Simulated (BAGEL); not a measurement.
# HF/6-31G(d) (density fitting with qzvpp-jkfit, spherical functions) run of O3 (ozone)

Aim: the energy change on altering one bond length of O3 (ozone) at HF/6-31G* (density fitting with qzvpp-jkfit, spherical functions), from 2 runs. 

Program for the calculation: BAGEL 1.2.2.

9 further runs of the same task are left out: 3 that didn't finish, 6 set aside as unsound or not needed.

**Experimental background.**

NIST CCCBDB quotes, for the gas: dipole moment 0.53 D.

How close the calculation comes is told below.

## (1) The molecule

O3: 3 atoms, total charge 0, spin state singlet. SMILES: `O=[O+][O-]`. Geometry: relaxed at PBE0-D4/def2-TZVP.

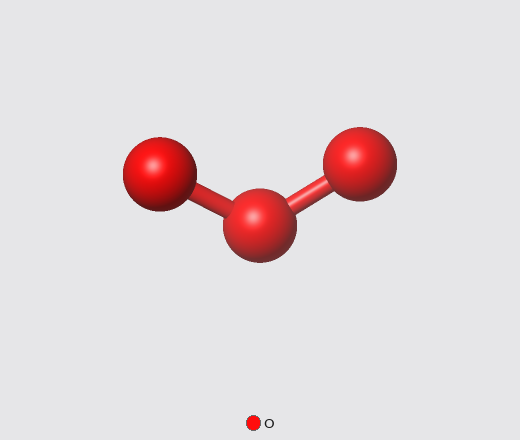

The structure, seen from a chosen angle (oxygen red).

## (2) The energy at HF/6-31G(d) (density fitting with qzvpp-jkfit, spherical functions)

File hf.json:

```json
{ "bagel" : [

{
  "title" : "molecule",
  "basis" : "6-31gs.json",
  "df_basis" : "qzvpp-jkfit",
  "angstrom" : true,
  "geometry" : [
    { "atom" : "O", "xyz" : [       0.848700,      -0.535900,       0.409500 ] },
    { "atom" : "O", "xyz" : [      -0.228900,      -0.317600,      -0.159400 ] },
    { "atom" : "O", "xyz" : [      -0.619800,       0.853500,      -0.250100 ] }
  ]
},

{ "title" : "hf" },

{ "title" : "print", "file" : "orbitals.molden", "orbitals" : true }

]}
```

The basis set 6-31G* is read from a file made from the Basis Set Exchange's data (not shown).

Command:

```console
BAGEL_NUM_THREADS=1 BAGEL hf.json > hf.out
```

Standard output:

```text
* using 1 threads per process

  ===============================================================
  ===============================================================

  *** Geometry ***

  { "atom" : "O", "xyz" : [      1.603811,     -1.012704,      0.773843 ] },
  { "atom" : "O", "xyz" : [     -0.432558,     -0.600177,     -0.301222 ] },
  { "atom" : "O", "xyz" : [     -1.171252,      1.612881,     -0.472621 ] },

  Number of auxiliary basis functions:      231

  Since a DF basis is specified, we compute 2- and 3-index integrals:
    o Being stored without compression. Storage requirement is 0.003 GB

  Number of basis functions:       42
  Number of electrons      :       24

    * METHOD: MOLECULE                             0.07

  *** RHF ***

  === Nuclear Repulsion ===
    70.6416483284

      * DIIS with orbital gradients will be used.

  === RHF iteration (6-31gs.json) ===
      0       -224.12118758          0.03658047           0.01
      1       -224.15844323          0.03141322           0.01
      2       -224.25193540          0.00287685           0.01
      3       -224.25379207          0.00075395           0.01
      4       -224.25403177          0.00030038           0.01
      5       -224.25407552          0.00014453           0.01
      6       -224.25408478          0.00004045           0.01
      7       -224.25408543          0.00001101           0.01
      8       -224.25408547          0.00000394           0.01
      9       -224.25408547          0.00000199           0.01
     10       -224.25408547          0.00000048           0.01
     11       -224.25408547          0.00000021           0.01
     12       -224.25408547          0.00000012           0.01
     13       -224.25408547          0.00000004           0.01
     14       -224.25408547          0.00000002           0.01
     15       -224.25408547          0.00000001           0.01
    * SCF iteration converged.

    * Permanent dipole moment:
           (    0.169934,     0.235750,     0.118334) a.u.

    * METHOD: HF                                   0.19

    * METHOD: PRINT                                0.01

  ===============================================================
```

Wall time 0.69 s (1 thread of Intel Xeon Platinum 8488C (Sapphire Rapids), shared host); peak memory 0.079 GiB.

## (3) The distorted shape, same level

File calc.json:

```json
{ "bagel" : [

{
  "title" : "molecule",
  "basis" : "6-31gs.json",
  "df_basis" : "qzvpp-jkfit",
  "angstrom" : true,
  "geometry" : [
    { "atom" : "O", "xyz" : [       1.317788,      -1.941243,       0.518342 ] },
    { "atom" : "O", "xyz" : [       0.240188,      -1.722943,      -0.050558 ] },
    { "atom" : "O", "xyz" : [      -0.619800,       0.853500,      -0.250100 ] }
  ]
},

{ "title" : "hf" },

{ "title" : "print", "file" : "orbitals.molden", "orbitals" : true }

]}
```

The basis set 6-31G* is read from a file made from the Basis Set Exchange's data (not shown).

Command:

```console
BAGEL_NUM_THREADS=1 BAGEL calc.json > calc.out
```

Standard output:

```text
* using 1 threads per process

  ===============================================================
  ===============================================================

  *** Geometry ***

  { "atom" : "O", "xyz" : [      2.490258,     -3.668418,      0.979524 ] },
  { "atom" : "O", "xyz" : [      0.453890,     -3.255890,     -0.095541 ] },
  { "atom" : "O", "xyz" : [     -1.171252,      1.612881,     -0.472621 ] },

  Number of auxiliary basis functions:      231

  Since a DF basis is specified, we compute 2- and 3-index integrals:
    o Being stored without compression. Storage requirement is 0.003 GB

  Number of basis functions:       42
  Number of electrons      :       24

    * METHOD: MOLECULE                             0.05

  *** RHF ***

  === Nuclear Repulsion ===
    49.5067810838

      * DIIS with orbital gradients will be used.

  === RHF iteration (6-31gs.json) ===
      0       -222.51524434          0.05416431           0.01
      1       -213.62381682          0.12627099           0.01
      2       -223.56967366          0.03836097           0.01
      3       -223.78461137          0.03256300           0.01
      4       -224.09068555          0.01399540           0.01
      5       -224.16897643          0.00726257           0.01
      6       -224.17667177          0.00284746           0.01
      7       -224.17919961          0.00077698           0.01
      8       -224.17941502          0.00013844           0.01
      9       -224.17942157          0.00004629           0.01
     10       -224.17942252          0.00002615           0.01
     11       -224.17942292          0.00001763           0.01
     12       -224.17942306          0.00001321           0.01
     13       -224.17942316          0.00000876           0.01
     14       -224.17942323          0.00000791           0.01
     15       -224.17942329          0.00000783           0.01
     16       -224.17942341          0.00000771           0.01
     17       -224.17942399          0.00000714           0.01
     18       -224.17942593          0.00000538           0.01
     19       -224.17942644          0.00000396           0.01
     20       -224.17942699          0.00000212           0.01
     21       -224.17942704          0.00000083           0.01
     22       -224.17942705          0.00000040           0.01
     23       -224.17942705          0.00000020           0.01
     24       -224.17942705          0.00000007           0.01
     25       -224.17942705          0.00000006           0.01
     26       -224.17942705          0.00000004           0.01
     27       -224.17942705          0.00000003           0.01
     28       -224.17942705          0.00000003           0.01
     29       -224.17942705          0.00000001           0.01
     30       -224.17942705          0.00000000           0.01
    * SCF iteration converged.

    * Permanent dipole moment:
           (   -0.054260,     0.067143,    -0.022698) a.u.

    * METHOD: HF                                   0.26

    * METHOD: PRINT                                0.00

  ===============================================================
```

Run time: 0.69 s. Hardware: 1 thread of Intel Xeon Platinum 8488C (Sapphire Rapids), shared host; peak memory 0.079 GiB.

## (4) Summary of results

At HF/6-31G* (density fitting with qzvpp-jkfit, spherical functions):

```
                                                         quantity          value
                                        first shape: total energy  -224.25409 Eh
                                       first shape: dipole moment         0.80 D
                                         first shape: HOMO energy      -13.26 eV
                                         first shape: LUMO energy       -0.59 eV
                                       first shape: HOMO–LUMO gap       12.68 eV
                                    distorted shape: total energy  -224.17943 Eh
                                   distorted shape: dipole moment         0.23 D
                                     distorted shape: HOMO energy      -13.33 eV
                                     distorted shape: LUMO energy        0.20 eV
                                   distorted shape: HOMO–LUMO gap       13.53 eV
energy change with the O2–O3 bond stretched from 1.238 to 2.724 Å       2.032 eV
```

What this shows: With the O2–O3 bond stretched from 1.238 to 2.724 Å the energy rises by 2.03 eV (196 kJ/mol). The first shape isn't relaxed at this level, so the change isn't measured from a minimum. A restricted reference can't describe the breaking bond well at this length. The measured dipole moment is 0.53 D (NIST CCCBDB); the computed value is 0.27 D (50 %) too high.
